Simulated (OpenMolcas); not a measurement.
**Multiconfigurational calculation for Ni³⁺**

System: Ni³⁺, among 6 point charges of −2.2 e at 1.95 Å, octahedron (Oh), whose field is part of the energies.
Method: state-averaged CASSCF, active space 7 electrons in the shell 3d, basis ANO-RCC-VDZP, DKH2 scalar Hamiltonian, spin-orbit coupling by RASSI with atomic mean-field integrals (OpenMolcas).

### Input file
```
&GATEWAY
Coord
1

Ni 0.0 0.0 0.0
Basis=ANO-RCC-VDZP
Group=XYZ
NoMove
AngMom=0.0 0.0 0.0
AMFI
XField
3 Angstrom 0
1.950000 0.000000 0.000000 -2.200000
0.000000 1.950000 0.000000 -2.200000
0.000000 0.000000 1.950000 -2.200000
&SEWARD
&RASSCF
FileOrb=start.orb
Symmetry=1
Spin=4
nActEl=7 0 0
Inactive=3 6
Ras2=5 0
CIRoot=10 10 1
SDav=10
CIMx=300
Iter=120 100
PrWF=0.3
OrbListing=Nothing
MaxOrb=0
>>> COPY $Project.JobIph JOB001
&RASSCF
FileOrb=start.orb
Symmetry=1
Spin=2
nActEl=7 0 0
Inactive=3 6
Ras2=5 0
CIRoot=40 40 1
SDav=40
CIMx=300
Iter=120 100
PrWF=0.3
OrbListing=Nothing
MaxOrb=0
>>> COPY $Project.JobIph JOB002
&RASSI
NrOfJobIphs=2 10 40
1 2 3 4 5 6 7 8 9 10
1 2 3 4 5 6 7 8 9 10 11 12 13 14 15 16 17 18 19 20 21 22 23 24 25 26 27
28 29 30 31 32 33 34 35 36 37 38 39 40
IphNames
JOB001
JOB002
EJob
SpinOrbit
DIPRint=1.0
SOCoupling=1000.0
Subsets=2
Property=9
'ANGMOM' 1 'ANGMOM' 2 'ANGMOM' 3 'MLTPL  1' 1 'MLTPL  1' 2 'MLTPL  1' 3
'AMFI' 1 'AMFI' 2 'AMFI' 3
SOProperty=3
'ANGMOM' 1 'ANGMOM' 2 'ANGMOM' 3
```

The file start.orb holds starting orbitals from an earlier step. A driver script formed the levels outside the program, from RASSI's spin-orbit matrix and the active-space energies, averaged over the components of each term or state.

Hardware: 1 thread of Arm Neoverse V2, 128 GiB of memory available, shared host.

Run as:
```bash
OMP_NUM_THREADS=1 MOLCAS_MEM=1689 MOLCAS_PROJECT=a pymolcas a.inp > a.log  # once for each step of the input, in one work folder
```

### The program's output (extracts)
```
--- SEWARD ---
Basis set label: NI.ANO-RCC...5S4P2D1F.

      Electronic valence basis set:
      ------------------
      Associated Effective Charge  28.000000 au
      Associated Actual Charge     28.000000 au
      Nuclear Model: Point charge

      Shell  nPrim  nBasis  Cartesian Spherical Contaminant
         s      21       5        X
         p      15       4        X
         d      10       2                 X
         f       6       1                 X
                  Relativistic Douglas-Kroll-Hess integrals:
                    - DKH order of Hamiltonian: 2
                    - DKH order of Properties : 0
                  Atomic mean-field integrals
--- RASSCF ---
Wave function specifications:
      -----------------------------

      Number of closed shell electrons          18
      Number of electrons in active shells       7
      Max number of holes in RAS1 space          0
      Max nr of electrons in RAS3 space          0
      Number of inactive orbitals                9
      Number of active orbitals                  5
      Number of secondary orbitals              20
      Spin quantum number                      1.5
      State symmetry                             1
Orbital specifications:
      -----------------------

      Symmetry species                           1   2
                                                ag  au
      Frozen orbitals                            0   0
      Inactive orbitals                          3   6
      Active orbitals                            5   0
      RAS1 orbitals                              0   0
      RAS2 orbitals                              5   0
      RAS3 orbitals                              0   0
      Secondary orbitals                         7  13
      Deleted orbitals                           0   0
      Number of basis functions                 15  19
      Number of CSFs                            10
      Number of root(s) required                10
      Iter CI   SX   CI       RASSCF       Energy    max ROT     max BLB   max BLB  Level Ln srch  Step   QN
          iter iter root      energy       change     param      element    value   shift minimum  type update
 Nr of preliminary CI iterations:   1
      Total energies have been shifted. Add                -1000.00 au
        1   1    6    0  -527.28304591    0.00E+00  -1.66E-01*   8  15 1  6.66E-01*  0.00   0.00    SX    NO
        2   1    6    0  -527.58703234   -3.04E-01* -6.70E-02    6  12 2  4.29E-01*  0.52   0.00    SX    NO
        3   1    5    0  -527.65510737   -6.81E-02* -3.66E-02    4  10 2 -1.59E-01*  0.24   0.00    SX    NO
        4   1    5    0  -527.66633494   -1.12E-02* -2.22E-02    6  12 2  1.03E-01*  0.38   0.00    SX    NO
        5   1    5    0  -527.67107123   -4.74E-03* -7.76E-03    6  12 2 -5.90E-02*  0.29   0.64    QN   YES
        6   1    4    0  -527.67332886   -2.26E-03* -1.72E-04    6  12 2 -1.16E-03*  0.32   1.01    QN   YES
        7   1    4    0  -527.67332949   -6.29E-07* -3.35E-05    8  15 1  9.68E-05   0.32   1.10    QN   YES
        8   1    3    0  -527.67332951   -1.93E-08*  8.86E-06    4  11 1 -2.72E-05   0.32   1.20    QN   YES
        9   1    3    0  -527.67332951   -8.98E-10   3.00E-07    6  12 2  4.49E-06   0.32   1.04    QN   YES
      Convergence after  9 iterations
       10   1    3    0  -527.67332951   -5.68E-12   3.00E-07    4  10 2  5.65E-07   0.32   1.04    QN   YES
      Natural orbitals and occupation numbers for root  1
      sym 1:   1.000000   1.109019   1.109019   1.890981   1.890981
      Natural orbitals and occupation numbers for root  2
      sym 1:   1.083275   1.916725   1.000000   1.916725   1.083275
      Natural orbitals and occupation numbers for root  3
      sym 1:   1.928763   1.928763   1.000000   1.071237   1.071237
::    RASSCF root number  1 Total energy:  -1527.71393202
::    RASSCF root number  2 Total energy:  -1527.71393202
::    RASSCF root number  3 Total energy:  -1527.71393202
::    RASSCF root number  4 Total energy:  -1527.69849332
::    RASSCF root number  5 Total energy:  -1527.69849332
::    RASSCF root number  6 Total energy:  -1527.69849332
::    RASSCF root number  7 Total energy:  -1527.67959392
::    RASSCF root number  8 Total energy:  -1527.60547505
::    RASSCF root number  9 Total energy:  -1527.60547505
::    RASSCF root number 10 Total energy:  -1527.60547505
--- RASSCF ---
Wave function specifications:
      -----------------------------

      Number of closed shell electrons          18
      Number of electrons in active shells       7
      Max number of holes in RAS1 space          0
      Max nr of electrons in RAS3 space          0
      Number of inactive orbitals                9
      Number of active orbitals                  5
      Number of secondary orbitals              20
      Spin quantum number                      0.5
      State symmetry                             1
Orbital specifications:
      -----------------------

      Symmetry species                           1   2
                                                ag  au
      Frozen orbitals                            0   0
      Inactive orbitals                          3   6
      Active orbitals                            5   0
      RAS1 orbitals                              0   0
      RAS2 orbitals                              5   0
      RAS3 orbitals                              0   0
      Secondary orbitals                         7  13
      Deleted orbitals                           0   0
      Number of basis functions                 15  19
      Number of CSFs                            40
      Number of root(s) required                40
      Iter CI   SX   CI       RASSCF       Energy    max ROT     max BLB   max BLB  Level Ln srch  Step   QN
          iter iter root      energy       change     param      element    value   shift minimum  type update
 Nr of preliminary CI iterations:   1
      Total energies have been shifted. Add                -1000.00 au
        1   1    3    0  -527.53400681    0.00E+00   4.50E-03    6  13 1 -1.57E-02*  0.32   0.00    SX    NO
        2   1    5    0  -527.53430975   -3.03E-04*  1.63E-03    6  12 2 -1.44E-02*  0.31   0.00    SX    NO
        3   1    5    0  -527.53436673   -5.70E-05*  1.22E-03    6  12 2  5.89E-03*  0.31   0.00    SX    NO
        4   1    5    0  -527.53438577   -1.90E-05*  6.96E-04    6  12 2 -4.18E-03*  0.31   0.00    SX    NO
        5   1    4    0  -527.53439266   -6.89E-06* -2.69E-04    6  12 2  2.42E-03*  0.31   0.62    QN   YES
        6   1    3    0  -527.53439674   -4.08E-06* -1.95E-06    6  12 2 -1.08E-05   0.31   1.00    QN   YES
        7   1    3    0  -527.53439674   -2.26E-10   3.73E-07    6  12 2 -3.60E-06   0.31   1.24    QN   YES
      Convergence after  7 iterations
        8   1    3    0  -527.53439674   -1.23E-11   3.73E-07    6  12 2 -6.09E-08   0.31   1.24    QN   YES
      Natural orbitals and occupation numbers for root  1
      sym 1:   0.416127   1.797532   1.099557   1.821901   1.864883
      Natural orbitals and occupation numbers for root  2
      sym 1:   1.099557   1.858679   0.416127   1.834310   1.791328
      Natural orbitals and occupation numbers for root  3
      sym 1:   0.957254   1.358321   1.435143   1.629492   1.619790
::    RASSCF root number  1 Total energy:  -1527.61765719
::    RASSCF root number  2 Total energy:  -1527.61765719
::    RASSCF root number  3 Total energy:  -1527.60945469
::    RASSCF root number  4 Total energy:  -1527.60945469
::    RASSCF root number  5 Total energy:  -1527.60945469
::    RASSCF root number  6 Total energy:  -1527.60937525
::    RASSCF root number  7 Total energy:  -1527.60937525
::    RASSCF root number  8 Total energy:  -1527.60937525
::    RASSCF root number  9 Total energy:  -1527.60276104
::    RASSCF root number 10 Total energy:  -1527.57987948
::    RASSCF root number 11 Total energy:  -1527.57987948
::    RASSCF root number 12 Total energy:  -1527.57987948
::    RASSCF root number 13 Total energy:  -1527.57559941
::    RASSCF root number 14 Total energy:  -1527.57559941
::    RASSCF root number 15 Total energy:  -1527.57559941
::    RASSCF root number 16 Total energy:  -1527.57373201
::    RASSCF root number 17 Total energy:  -1527.57373201
::    RASSCF root number 18 Total energy:  -1527.57373201
::    RASSCF root number 19 Total energy:  -1527.56981804
::    RASSCF root number 20 Total energy:  -1527.56981804
::    RASSCF root number 21 Total energy:  -1527.56036624
::    RASSCF root number 22 Total energy:  -1527.56036624
::    RASSCF root number 23 Total energy:  -1527.56036624
::    RASSCF root number 24 Total energy:  -1527.55924578
::    RASSCF root number 25 Total energy:  -1527.55924578
::    RASSCF root number 26 Total energy:  -1527.55628270
::    RASSCF root number 27 Total energy:  -1527.55628270
::    RASSCF root number 28 Total energy:  -1527.55628270
::    RASSCF root number 29 Total energy:  -1527.47792999
::    RASSCF root number 30 Total energy:  -1527.47792999
--- RASSI ---
SPIN-FREE ENERGIES:
  (Shifted by EMIN (a.u.) =      -1527.7139320199)

 SF State       Relative EMIN(au)   Rel lowest level(eV)    D:o, cm**(-1)      L_eff

     1             0.0000000000        0.0000000000              0.0000         3.0
     2             0.0000000000        0.0000000000              0.0000         3.0
     3             0.0000000000        0.0000000000              0.0000         3.0
     4             0.0154386977        0.4201083676           3388.4025         3.0
     5             0.0154386977        0.4201083676           3388.4025         3.0
     6             0.0154386977        0.4201083676           3388.4025         3.0
     7             0.0343381035        0.9343873970           7536.3426         3.0
    11             0.0962748279        2.6197715271          21129.8824         4.0
    12             0.0962748279        2.6197715271          21129.8824         4.0
    13             0.1044773290        2.8429729530          22930.1233         4.0
    14             0.1044773290        2.8429729530          22930.1233         4.0
    15             0.1044773290        2.8429729530          22930.1233         4.0
    16             0.1045567689        2.8451346238          22947.5583         4.1
    17             0.1045567689        2.8451346238          22947.5583         4.1
    18             0.1045567689        2.8451346238          22947.5583         4.1
    10             0.1084569720        2.9512645565          23803.5540         1.0
     8             0.1084569720        2.9512645565          23803.5540         1.0
     9             0.1084569720        2.9512645565          23803.5540         1.0
    19             0.1111709777        3.0251164145          24399.2094         4.0
    20             0.1340525363        3.6477553420          29421.1310         2.8
    21             0.1340525363        3.6477553420          29421.1310         2.8
    22             0.1340525363        3.6477553420          29421.1310         2.8
    23             0.1383326067        3.7642219924          30360.4979         4.9
    24             0.1383326067        3.7642219924          30360.4979         4.9
    25             0.1383326067        3.7642219924          30360.4979         4.9
    26             0.1402000083        3.8150365788          30770.3451         4.6
    27             0.1402000083        3.8150365788          30770.3451         4.6
    28             0.1402000083        3.8150365788          30770.3451         4.6
    29             0.1441139794        3.9215411568          31629.3625         4.8
    30             0.1441139794        3.9215411568          31629.3625         4.8
    31             0.1535657785        4.1787377124          33703.7926         4.1
    32             0.1535657785        4.1787377124          33703.7926         4.1
    33             0.1535657785        4.1787377124          33703.7926         4.1
    34             0.1546862437        4.2092271241          33949.7063         2.3
    35             0.1546862437        4.2092271241          33949.7063         2.3
    36             0.1576493165        4.2898564415          34600.0256         2.8
    37             0.1576493165        4.2898564415          34600.0256         2.8
    38             0.1576493165        4.2898564415          34600.0256         2.8
    39             0.2360020338        6.4219424954          51796.4594         3.0
    40             0.2360020338        6.4219424954          51796.4594         3.0
Eigenvalues of complex Hamiltonian:
   -----------------------------------
  (Shifted by EMIN (a.u.) =      -1527.7139320199)

 SO State       Relative EMIN(au)   Rel lowest level(eV)    D:o, cm**(-1)     J-value

     1            -0.0048319320        0.0000000000              0.0000         3.5
     2            -0.0048319320        0.0000000000              0.0000         3.5
     3            -0.0027539799        0.0565439584            456.0578         3.3
     4            -0.0027539799        0.0565439584            456.0578         3.2
     5            -0.0027539799        0.0565439584            456.0578         3.3
     6            -0.0027539799        0.0565439584            456.0578         3.3
     7             0.0007790563        0.1526827709           1231.4696         3.0
     8             0.0007790563        0.1526827708           1231.4696         2.7
     9             0.0007790563        0.1526827709           1231.4696         3.0
    10             0.0007790563        0.1526827708           1231.4696         2.7
    11             0.0022270290        0.1920841145           1549.2629         2.4
    12             0.0022270290        0.1920841145           1549.2629         2.4
    13             0.0146498733        0.5301269297           4275.7620         2.9
    14             0.0146498733        0.5301269297           4275.7620         2.9
    15             0.0151137096        0.5427485590           4377.5623         2.6
    16             0.0151137096        0.5427485590           4377.5623         2.9
    17             0.0151137096        0.5427485590           4377.5623         3.0
    18             0.0151137096        0.5427485590           4377.5623         2.7
    19             0.0161030800        0.5696706994           4594.7041         2.4
    20             0.0161030800        0.5696706994           4594.7041         2.4
    21             0.0161030800        0.5696706994           4594.7041         2.3
    22             0.0161030800        0.5696706994           4594.7041         2.3
    23             0.0170020038        0.5941316612           4791.9950         2.4
    24             0.0170020038        0.5941316612           4791.9950         2.4
    25             0.0351722512        1.0885692817           8779.9034         2.4
    26             0.0351722512        1.0885692817           8779.9034         2.4
    27             0.0351722512        1.0885692817           8779.9034         2.4
    28             0.0351722512        1.0885692817           8779.9034         2.4
    29             0.0951083014        2.7195122940          21934.3459         3.7
    30             0.0951083014        2.7195122940          21934.3459         3.7
    31             0.0951083014        2.7195122940          21934.3459         3.1
    32             0.0951083014        2.7195122940          21934.3459         3.1
    33             0.1015439866        2.8946362102          23346.8155         4.1
    34             0.1015439866        2.8946362102          23346.8155         4.1
    35             0.1015439866        2.8946362102          23346.8155         3.1
    36             0.1015439866        2.8946362102          23346.8155         3.1
    37             0.1055502060        3.0036509929          24226.0791         3.5
    38             0.1055502060        3.0036509929          24226.0791         3.5
    39             0.1056998888        3.0077240682          24258.9306         2.7
    40             0.1056998888        3.0077240682          24258.9306         2.7
    41             0.1056998888        3.0077240683          24258.9306         3.2
Weights of the five most important spin-orbit-free states for each spin-orbit state.

 SO State  Total energy (au)           Spin-free states, spin, and weights
 -------------------------------------------------------------------------------------------------------
    1        -0.004832       2 1.5  0.3288    3 1.5  0.3288    1 1.5  0.3288    5 1.5  0.0037    4 1.5  0.0037
    2        -0.004832       1 1.5  0.3288    2 1.5  0.3288    3 1.5  0.3288    4 1.5  0.0037    6 1.5  0.0037
    3        -0.002754       3 1.5  0.5496    2 1.5  0.2259    1 1.5  0.1751    6 1.5  0.0167    4 1.5  0.0164
    4        -0.002754       1 1.5  0.4829    2 1.5  0.3665    3 1.5  0.1012    5 1.5  0.0178    4 1.5  0.0150
    5        -0.002754       3 1.5  0.5373    2 1.5  0.2669    1 1.5  0.1463    6 1.5  0.0170    4 1.5  0.0165
    6        -0.002754       1 1.5  0.4631    2 1.5  0.4082    3 1.5  0.0793    5 1.5  0.0173    4 1.5  0.0150
    7         0.000779       3 1.5  0.4084    1 1.5  0.2792    2 1.5  0.2140    5 1.5  0.0333    4 1.5  0.0309
    8         0.000779       2 1.5  0.3891    1 1.5  0.3193    3 1.5  0.1932    6 1.5  0.0352    4 1.5  0.0306
    9         0.000779       3 1.5  0.4013    1 1.5  0.2978    2 1.5  0.2026    5 1.5  0.0330    4 1.5  0.0324
   10         0.000779       2 1.5  0.3965    1 1.5  0.3059    3 1.5  0.1993    4 1.5  0.0325    6 1.5  0.0313
   11         0.002227       2 1.5  0.3272    1 1.5  0.3272    3 1.5  0.3272    4 1.5  0.0058    5 1.5  0.0058
   12         0.002227       3 1.5  0.3272    1 1.5  0.3272    2 1.5  0.3272    5 1.5  0.0058    6 1.5  0.0058
```

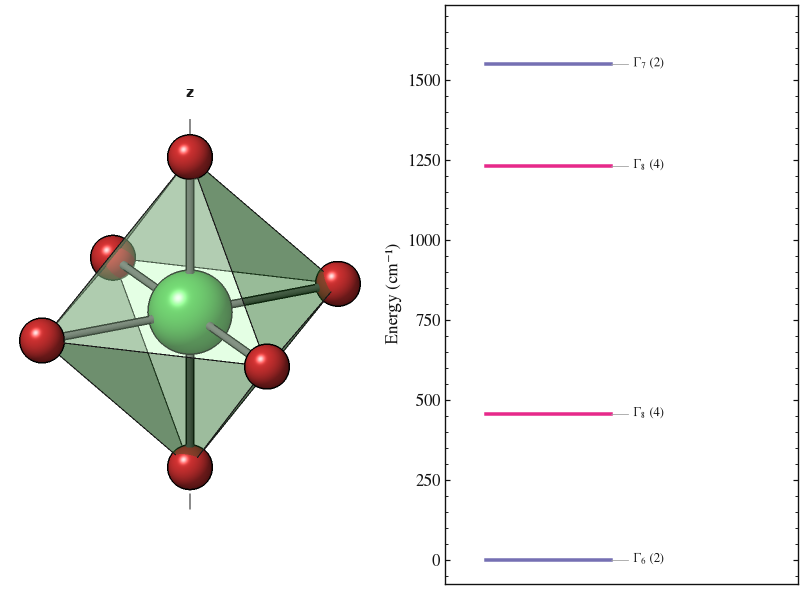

*Ni³⁺ (3d⁷) among 6 point charges of −2.2 e at 1.95 Å, arranged as: octahedron (Oh), with its levels. Labels give the representation in O, Td, D4 or D3 as the site allows (double group for half-integer spin) where it could be assigned and, in brackets, the degeneracy; spin-free states, where drawn, share the zero of the spin-orbit levels.*

The ground level is Γ₆, a Kramers doublet, 100 % from states of spin multiplicity 4. Its principal g values are 4.72, 4.72 and 4.72, isotropic. The next level lies at 456 cm⁻¹ (Γ₈).

### Results in brief

| quantity | value |
| --- | --- |
| outcome | converged |
| energy of the lowest spin-free term | −1527.71393 hartree |
| energy of the lowest spin-orbit level | −1527.71876 hartree |
| largest spread among components of a term | 0.0 cm⁻¹ |
| wall time | 8.8 s |
| peak memory | 0.35 GiB |

### Notes

Without dynamic correlation the splittings between terms come out too large, often by 20 to 50 %. Limits: point charges lack covalency, field too small at true ligand charges; small active space favours high spin, ground spin may be wrong.
